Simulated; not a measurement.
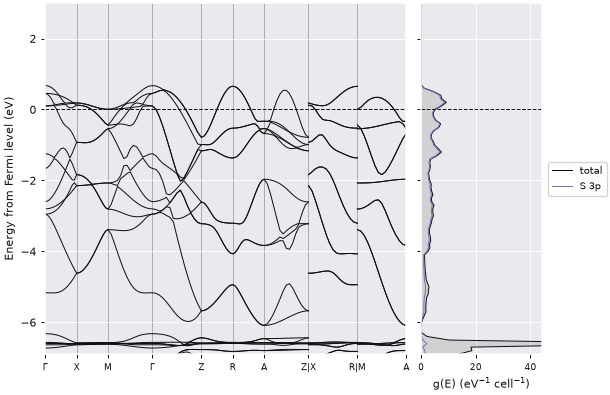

Band structure and density of states. Energies are counted from the Fermi level. The partial curves are projected on Löwdin-orthogonalised atomic shells.

**Which Bravais lattice do the labels of the path belong to?**

A primitive tetragonal lattice: the path Γ–X–M–Γ–Z–R–A–Z|X–R|M–A runs through the special points of its Brillouin zone.

The material is ZnS₂, space group P4_2/mnm, 6 atoms in the cell.

DFT PBE, scalar-relativistic, plane waves, PAW, no spin polarisation, 8×8×10 k mesh, 420 eV cutoff.

**Does this material conduct, going by its bands?**

A metal: 5 bands cross the Fermi level along this path.

**On which lines of the path do bands cross the Fermi level?**

Bands cross the Fermi level on every line of the path.

**Which levels at Γ lie nearest to the Fermi level?**

At Γ the nearest levels lie 1.25 eV below and 0.10 eV above the Fermi level.

The structure is an invented one, so it need not be a known or stable phase.

Cost: the PBE single point behind this (6 atoms in its input) needed 1.8 min of wall time on one thread of Arm Neoverse V1, with a peak memory of 0.67 GiB. The host was shared, so the time is rough. The program was a development build.
